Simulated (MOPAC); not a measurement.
# C5H10O (3,3-dimethyloxetane) at PM6-DH+, part 2 of 2

MOPAC 23.2.5.

## Step 3: The doublet cation: a geometry optimisation at PM6-DH+

The input, c5h10o.mop:

```
PM6-DH+ UHF CHARGE=1 DOUBLET CYCLES=300 GNORM=0.05 DISP AUX(PRECISION=6) THREADS=1
optimise of C5H10O

C     -0.660730 +1    -1.122511 +1     0.874305 +1
C      0.038007 +1    -0.050766 +1     0.054231 +1
C      1.542021 +1    -0.067067 +1     0.271119 +1
C     -0.396182 +1    -0.001046 +1    -1.444035 +1
O     -0.989392 +1     1.336815 +1    -1.268233 +1
C     -0.612194 +1     1.364363 +1     0.156420 +1
H     -0.304647 +1    -2.125062 +1     0.609354 +1
H     -1.747276 +1    -1.112336 +1     0.721118 +1
H     -0.482566 +1    -0.985270 +1     1.947403 +1
H      2.049639 +1     0.705907 +1    -0.319619 +1
H      1.977237 +1    -1.032125 +1    -0.014145 +1
H      1.796693 +1     0.108302 +1     1.323026 +1
H      0.403670 +1     0.057588 +1    -2.186474 +1
H     -1.177094 +1    -0.700193 +1    -1.753534 +1
H     -1.516850 +1     1.447515 +1     0.763956 +1
H      0.063894 +1     2.205142 +1     0.330775 +1
```

Launch:

```bash
$ mopac c5h10o.mop
```

c5h10o.out:

```text
MOPAC v23.2.5
PM6-DH+ CALCULATION RESULTS

 *  PM6-DH+    - CORRECT DISPERSION AND HYDROGEN BOND TERMS USING PM6-DH+
 *  DOUBLET    - SPIN STATE DEFINED AS A DOUBLET
 *  UHF        - UNRESTRICTED HARTREE-FOCK CALCULATION
 *
 *
 *
 *                 CHARGE ON SYSTEM = +1
 *
 *
 *
 *  THREADS=1  - MULTI-THREADING NOT USED
 *  CYCLES=    - DO A MAXIMUM OF 300 STEPS
 *  GNORM      - EXIT WHEN GRADIENT NORM DROPS BELOW 0.050
 *  AUX        - OUTPUT AUXILIARY INFORMATION
 *  DISP       - PRINT DISPERSION AND HYDROGEN BOND ENERGIES
PM6-DH+ UHF CHARGE=1 DOUBLET CYCLES=300 GNORM=0.05 DISP AUX(PRECISION=6) THREADS=1
 optimise of C5H10O

   ATOM   CHEMICAL          X               Y               Z
  NUMBER   SYMBOL      (ANGSTROMS)     (ANGSTROMS)     (ANGSTROMS)

     1       C         -0.66073000  *  -1.12251100  *   0.87430500  *
     2       C          0.03800700  *  -0.05076600  *   0.05423100  *
     3       C          1.54202100  *  -0.06706700  *   0.27111900  *
     4       C         -0.39618200  *  -0.00104600  *  -1.44403500  *
     5       O         -0.98939200  *   1.33681500  *  -1.26823300  *
     6       C         -0.61219400  *   1.36436300  *   0.15642000  *
     7       H         -0.30464700  *  -2.12506200  *   0.60935400  *
     8       H         -1.74727600  *  -1.11233600  *   0.72111800  *
     9       H         -0.48256600  *  -0.98527000  *   1.94740300  *
    10       H          2.04963900  *   0.70590700  *  -0.31961900  *
    11       H          1.97723700  *  -1.03212500  *  -0.01414500  *
    12       H          1.79669300  *   0.10830200  *   1.32302600  *
    13       H          0.40367000  *   0.05758800  *  -2.18647400  *
    14       H         -1.17709400  *  -0.70019300  *  -1.75353400  *
    15       H         -1.51685000  *   1.44751500  *   0.76395600  *
    16       H          0.06389400  *   2.20514200  *   0.33077500  *

          CARTESIAN COORDINATES

    NO.       ATOM           X           Y           Z

     1         C         -0.6607     -1.1225      0.8743
     2         C          0.0380     -0.0508      0.0542
     3         C          1.5420     -0.0671      0.2711
     4         C         -0.3962     -0.0010     -1.4440
     5         O         -0.9894      1.3368     -1.2682
     6         C         -0.6122      1.3644      0.1564
     7         H         -0.3046     -2.1251      0.6094
     8         H         -1.7473     -1.1123      0.7211
     9         H         -0.4826     -0.9853      1.9474
    10         H          2.0496      0.7059     -0.3196
    11         H          1.9772     -1.0321     -0.0141
    12         H          1.7967      0.1083      1.3230
    13         H          0.4037      0.0576     -2.1865
    14         H         -1.1771     -0.7002     -1.7535
    15         H         -1.5169      1.4475      0.7640
    16         H          0.0639      2.2051      0.3308

 "Third-Generation Hydrogen-Bonding Corrections for Semiempirical QM Methods and Force Fields"

           Empirical Formula: C5 H10 O  =    16 atoms

      MOLECULAR POINT GROUP   :   C2v

 DOUBLET STATE CALCULATION

          UHF CALCULATION, NO. OF ALPHA ELECTRONS =   18
                           NO. OF BETA  ELECTRONS =   17

          Geometry optimization using EF

          DIAGONAL MATRIX USED AS START HESSIAN

 CYCLE:     1 TIME:   0.008 TIME LEFT:  2.00D  GRAD.:    46.325 HEAT:  162.9436
 CYCLE:     2 TIME:   0.023 TIME LEFT:  2.00D  GRAD.:    17.495 HEAT:  162.1614
 CYCLE:     3 TIME:   0.000 TIME LEFT:  2.00D  GRAD.:    26.729 HEAT:  162.0724
 CYCLE:     4 TIME:   0.008 TIME LEFT:  2.00D  GRAD.:    27.489 HEAT:  162.0691
 CYCLE:     5 TIME:   0.008 TIME LEFT:  2.00D  GRAD.:    32.544 HEAT:  162.0591
 CYCLE:     6 TIME:   0.008 TIME LEFT:  2.00D  GRAD.:    12.557 HEAT:  161.7268
 CYCLE:     7 TIME:   0.008 TIME LEFT:  2.00D  GRAD.:     6.506 HEAT:  161.6745
 CYCLE:     8 TIME:   0.008 TIME LEFT:  2.00D  GRAD.:     3.756 HEAT:  161.6503
 CYCLE:     9 TIME:   0.008 TIME LEFT:  2.00D  GRAD.:     4.640 HEAT:  161.6414
 CYCLE:    10 TIME:   0.008 TIME LEFT:  2.00D  GRAD.:     3.769 HEAT:  161.6303
 CYCLE:    11 TIME:   0.008 TIME LEFT:  2.00D  GRAD.:     2.472 HEAT:  161.6250
 CYCLE:    12 TIME:   0.008 TIME LEFT:  2.00D  GRAD.:     2.220 HEAT:  161.6232
 CYCLE:    13 TIME:   0.008 TIME LEFT:  2.00D  GRAD.:     2.990 HEAT:  161.6230
 CYCLE:    14 TIME:   0.000 TIME LEFT:  2.00D  GRAD.:     1.104 HEAT:  161.6195
 CYCLE:    15 TIME:   0.008 TIME LEFT:  2.00D  GRAD.:     0.959 HEAT:  161.6187
 CYCLE:    16 TIME:   0.000 TIME LEFT:  2.00D  GRAD.:     0.682 HEAT:  161.6177
 CYCLE:    17 TIME:   0.008 TIME LEFT:  2.00D  GRAD.:     0.753 HEAT:  161.6168
 CYCLE:    18 TIME:   0.008 TIME LEFT:  2.00D  GRAD.:     0.518 HEAT:  161.6163
 CYCLE:    19 TIME:   0.000 TIME LEFT:  2.00D  GRAD.:     0.441 HEAT:  161.6159
 CYCLE:    20 TIME:   0.008 TIME LEFT:  2.00D  GRAD.:     0.363 HEAT:  161.6156
 CYCLE:    21 TIME:   0.000 TIME LEFT:  2.00D  GRAD.:     0.179 HEAT:  161.6155
 CYCLE:    22 TIME:   0.008 TIME LEFT:  2.00D  GRAD.:     0.161 HEAT:  161.6155
 CYCLE:    23 TIME:   0.000 TIME LEFT:  2.00D  GRAD.:     0.127 HEAT:  161.6155
 CYCLE:    24 TIME:   0.008 TIME LEFT:  2.00D  GRAD.:     0.105 HEAT:  161.6154
 CYCLE:    25 TIME:   0.000 TIME LEFT:  2.00D  GRAD.:     0.084 HEAT:  161.6154
 CYCLE:    26 TIME:   0.008 TIME LEFT:  2.00D  GRAD.:     0.091 HEAT:  161.6154
 CYCLE:    27 TIME:   0.008 TIME LEFT:  2.00D  GRAD.:     0.068 HEAT:  161.6154
 CYCLE:    28 TIME:   0.000 TIME LEFT:  2.00D  GRAD.:     0.075 HEAT:  161.6154
 CYCLE:    29 TIME:   0.008 TIME LEFT:  2.00D  GRAD.:     0.065 HEAT:  161.6154
 CYCLE:    30 TIME:   0.000 TIME LEFT:  2.00D  GRAD.:     0.077 HEAT:  161.6154
 CYCLE:    31 TIME:   0.008 TIME LEFT:  2.00D  GRAD.:     0.047 HEAT:  161.6154

     GRADIENT =  0.04669 IS LESS THAN CUTOFF =  0.05000

 -------------------------------------------------------------------------------
 PM6-DH+ UHF CHARGE=1 DOUBLET CYCLES=300 GNORM=0.05 DISP AUX(PRECISION=6) THREADS=1
 optimise of C5H10O

     GEOMETRY OPTIMISED USING EIGENVECTOR FOLLOWING (EF).
     SCF FIELD WAS ACHIEVED

                              PM6-DH+ CALCULATION

          FINAL HEAT OF FORMATION =        161.61538 KCAL/MOL =     676.19876 KJ/MOL

          TOTAL ENERGY            =     -23770.40043 KCAL/MOL = ELECTRONIC ENERGY + CORE-CORE REPULSION
          ENERGY OF ATOMS         =      23933.00780 KCAL/MOL
                              SUM =        162.60737 KCAL/MOL
          DISPERSION ENERGY       =         -0.99199 KCAL/MOL
                              SUM =        161.61538 KCAL/MOL = FINAL HEAT OF FORMATION

          TOTAL ENERGY            =      -1030.78212 EV
          ELECTRONIC ENERGY       =      -4454.01615 EV
          CORE-CORE REPULSION     =       3423.23403 EV
          COSMO AREA              =        131.20 SQUARE ANGSTROMS
          COSMO VOLUME            =        124.58 CUBIC ANGSTROMS

          GRADIENT NORM           =          0.04669          =       0.01167 PER ATOM
          IONIZATION POTENTIAL    =         16.721463 EV
          ALPHA SOMO LUMO (EV)    =        -16.721 -5.214
          BETA  SOMO LUMO (EV)    =        -16.738 -8.306
          NO. OF ALPHA ELECTRONS  =         18
          NO. OF BETA  ELECTRONS  =         17
          MOLECULAR WEIGHT        =         86.1334         POINT GROUP:  C2v

          MOLECULAR DIMENSIONS (Angstroms)

            Atom       Atom       Distance
            H    13    H     9     4.40004
            H    15    H    11     4.32385
            H    14    H    16     3.56399

          SCF CALCULATIONS        =         37

          WALL-CLOCK TIME         =      0.211 SECONDS
          COMPUTATION TIME        =      0.176 SECONDS

   ATOM   CHEMICAL          X               Y               Z
  NUMBER   SYMBOL      (ANGSTROMS)     (ANGSTROMS)     (ANGSTROMS)

     1       C         -0.66598280  *  -1.11835320  *   0.86986119  *
     2       C          0.04675193  *  -0.06229074  *   0.06505561  *
     3       C          1.54018879  *  -0.06165119  *   0.26614395  *
     4       C         -0.39633746  *   0.00299514  *  -1.43871710  *
     5       O         -0.98777540  *   1.33349440  *  -1.26488410  *
     6       C         -0.61109348  *   1.35956399  *   0.15209946  *
     7       H         -0.30748820  *  -2.13438505  *   0.62644691  *
     8       H         -1.75584554  *  -1.13360069  *   0.73737169  *
     9       H         -0.48459986  *  -1.00322935  *   1.95337936  *
    10       H          2.07758266  *   0.70021380  *  -0.31387332  *
    11       H          1.99248238  *  -1.03362496  *  -0.00012480  *
    12       H          1.81364224  *   0.10043401  *   1.32402900  *
    13       H          0.38389355  *   0.05754428  *  -2.22763294  *
    14       H         -1.18231365  *  -0.69473668  *  -1.79853400  *
    15       H         -1.52846470  *   1.49118195  *   0.76464960  *
    16       H          0.03837767  *   2.24225241  *   0.33451001  *

                             CARTESIAN COORDINATES

   1    C       -0.665982803    -1.118353202     0.869861187
   2    C        0.046751926    -0.062290741     0.065055611
   3    C        1.540188785    -0.061651194     0.266143951
   4    C       -0.396337463     0.002995143    -1.438717101
   5    O       -0.987775397     1.333494398    -1.264884101
   6    C       -0.611093480     1.359563987     0.152099462
   7    H       -0.307488195    -2.134385054     0.626446909
   8    H       -1.755845539    -1.133600691     0.737371694
   9    H       -0.484599863    -1.003229351     1.953379357
  10    H        2.077582664     0.700213798    -0.313873322
  11    H        1.992482379    -1.033624958    -0.000124798
  12    H        1.813642236     0.100434009     1.324029001
  13    H        0.383893549     0.057544275    -2.227632939
  14    H       -1.182313652    -0.694736680    -1.798534000
  15    H       -1.528464697     1.491181948     0.764649604
  16    H        0.038377672     2.242252413     0.334510015

           Empirical Formula: C5 H10 O  =    16 atoms

      MOLECULAR POINT GROUP   :   C2v

          ALPHA EIGENVALUES
 -40.64308 -34.16433 -30.41629 -29.55101 -29.08942 -24.26011 -23.96437 -22.93656
 -22.43939 -19.68920 -19.54196 -19.51054 -19.48440 -17.58956 -17.54836 -17.05451
 -17.02981 -16.72146  -5.21381  -3.77756  -2.53515  -1.94588  -1.19031  -0.63217
  -0.56799  -0.27485  -0.09034  -0.04959   1.30489   1.35710   1.36783   1.36970
   2.37123   2.48292

           BETA EIGENVALUES
 -37.64958 -33.23789 -30.03018 -29.05498 -28.88042 -24.14688 -22.25912 -21.98990
 -21.72943 -19.31179 -19.25754 -19.17825 -18.26669 -17.52019 -17.09180 -16.85345
 -16.73835  -8.30643  -4.39284  -3.28713  -2.48793  -1.87272  -1.12221  -0.62227
  -0.49044  -0.16928  -0.00493   0.03313   1.30503   1.35768   1.36942   1.37101
   2.37181   2.48379

              NET ATOMIC CHARGES AND DIPOLE CONTRIBUTIONS

  ATOM NO.   TYPE          CHARGE      No. of ELECS.   s-Pop       p-Pop
    1          C          -0.557347        4.5573     1.09110     3.46624
    2          C           0.261382        3.7386     1.09059     2.64802
    3          C          -0.557327        4.5573     1.09109     3.46623
    4          C          -0.247741        4.2477     1.17359     3.07415
    5          O           0.221636        5.7784     1.90819     3.87018
    6          C          -0.247716        4.2477     1.17364     3.07408
    7          H           0.204233        0.7958     0.79577
    8          H           0.182296        0.8177     0.81770
    9          H           0.204251        0.7957     0.79575
   10          H           0.182330        0.8177     0.81767
   11          H           0.204271        0.7957     0.79573
   12          H           0.204223        0.7958     0.79578
   13          H           0.236399        0.7636     0.76360
   14          H           0.236369        0.7636     0.76363
   15          H           0.236346        0.7637     0.76365
   16          H           0.236395        0.7636     0.76361
 DIPOLE           X         Y         Z       TOTAL
 POINT-CHG.    -0.613     0.830    -0.791     1.300
 HYBRID        -0.399     0.538    -0.513     0.844
 SUM           -1.012     1.368    -1.304     2.144

          ATOMIC ORBITAL ELECTRON POPULATIONS

     Atom    s        px        py        pz
    1  C   1.09110   1.16486   1.12774   1.17364
    2  C   1.09059   0.94857   0.86141   0.83805
    3  C   1.09109   1.01261   1.22639   1.22723
    4  C   1.17359   1.10155   0.83086   1.14174
    5  O   1.90819   1.24536   1.30777   1.31704
    6  C   1.17364   1.13834   1.14407   0.79166
    7  H   0.79577
    8  H   0.81770
    9  H   0.79575
   10  H   0.81767
   11  H   0.79573
   12  H   0.79578
   13  H   0.76360
   14  H   0.76363
   15  H   0.76365
   16  H   0.76361

                    (SZ)    =    0.500000
                    (S**2)  =    0.775853

          ATOMIC ORBITAL SPIN POPULATIONS

    Atom   Total    s     px     py     pz
         Atomic
    1  C  0.0018  0.000 -0.000  0.001  0.001
    2  C  0.0111  0.001  0.002  0.004  0.005
    3  C  0.0017  0.000  0.001  0.000  0.000
    4  C -0.0872 -0.010  0.004 -0.073 -0.008
    5  O  0.9739  0.014  0.617  0.212  0.131
    6  C -0.0872 -0.010  0.012 -0.004 -0.085
    7  H  0.0002  0.000
    8  H -0.0000 -0.000
    9  H  0.0002  0.000
   10  H -0.0000 -0.000
   11  H  0.0002  0.000
   12  H  0.0002  0.000
   13  H  0.0464  0.046
   14  H  0.0463  0.046
   15  H  0.0463  0.046
   16  H  0.0463  0.046

 *                    *
 * JOB ENDED NORMALLY *
 *                    *

 TOTAL JOB TIME:             0.21 SECONDS

 == MOPAC DONE ==
```

It took 0.24 s on 1 thread of Arm Neoverse N1, shared host.

The path in brief:

| step | energy from the first frame kept (eV) | largest force (eV/Å) |
| --- | --- | --- |
| 0 | 0.0000 | 0.9688 |
| 2 | -0.0378 | 0.6321 |
| 4 | -0.0384 | 0.8698 |
| 6 | -0.0550 | 0.1722 |
| 8 | -0.0565 | 0.1069 |
| 10 | -0.0572 | 0.0496 |
| 12 | -0.0573 | 0.0706 |
| 14 | -0.0575 | 0.0194 |
| 16 | -0.0575 | 0.0134 |
| 18 | -0.0576 | 0.0114 |
| 20 | -0.0576 | 0.0035 |
| 22 | -0.0576 | 0.0029 |
| 24 | -0.0576 | 0.0018 |
| 26 | -0.0576 | 0.0012 |
| 28 | -0.0576 | 0.0014 |
| 30 | -0.0576 | 0.0009 |

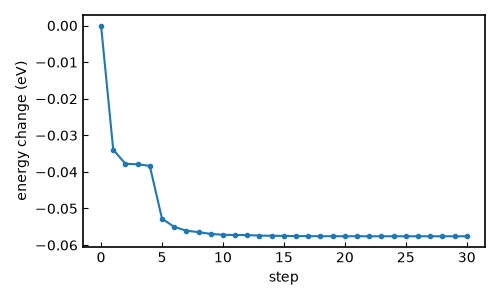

Energy along the run.

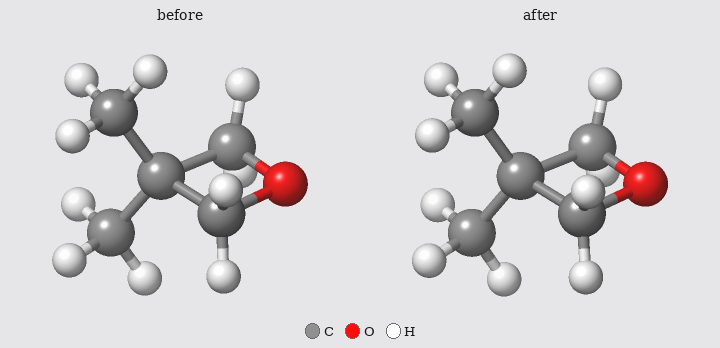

Before and after, at one scale.

After the run. Bond lengths: C1–C2 1.507 Å, C2–C3 1.507 Å, C2–C4 1.569 Å, C4–O5 1.466 Å, C2–C6 1.569 Å, O5–C6 1.466 Å, C1–H7 1.105 Å, C1–H8 1.098 Å, C1–H9 1.105 Å, C3–H10 1.098 Å, C3–H11 1.105 Å, C3–H12 1.105 Å, C4–H13 1.111 Å, C4–H14 1.111 Å, C6–H15 1.111 Å, C6–H16 1.111 Å. Some angles: C1–C2–C3 113.4°, C1–C2–C4 114.0°, C1–C2–C6 114.0°, C3–C2–C4 114.1°, C3–C2–C6 114.1°, C4–C2–C6 84.1°, C2–C4–O5 92.2°, C4–O5–C6 91.6°, C2–C6–O5 92.2°, C2–C1–H7 111.9°.

## Step 4: Results

This closing draws on all 2 parts.

Level: PM6-DH+.

| quantity | value |
| --- | --- |
| run 1, PM6-DH+: total energy at the end | -38.21006 Eh |
| run 1, PM6-DH+: dipole moment | 2.81 D |
| run 1, PM6-DH+: HOMO energy | -9.61 eV |
| run 1, PM6-DH+: LUMO energy | 2.16 eV |
| run 1, PM6-DH+: HOMO–LUMO gap | 11.77 eV |
| run 1, PM6-DH+: dispersion energy | -4.13 kJ/mol |
| run 1, PM6-DH+: heat of formation | -45.2 kcal/mol |
| doublet cation: total energy at the end | -37.88054 Eh |
| doublet cation: HOMO energy (over α and β) | -16.72 eV |
| doublet cation: LUMO energy (over α and β) | -8.31 eV |
| doublet cation: dispersion energy | -4.15 kJ/mol |
| doublet cation: heat of formation | 161.6 kcal/mol |
| doublet cation: ⟨S²⟩ | 0.776 |
| adiabatic ionisation energy (to the doublet cation, no zero-point term) | 8.966 eV |

In words: The adiabatic ionisation energy (to the doublet cation, no zero-point term) is 8.97 eV (865 kJ/mol). The optimisation (run 1, PM6-DH+) took 47 steps and changed the energy by -0.128 eV. The measured heat of formation at 298 K is -35.4 kcal/mol (CRC Handbook of Chemistry and Physics); the method is off by -9.7 kcal/mol. The optimisation (doublet cation) took 30 steps and changed the energy by -0.058 eV.
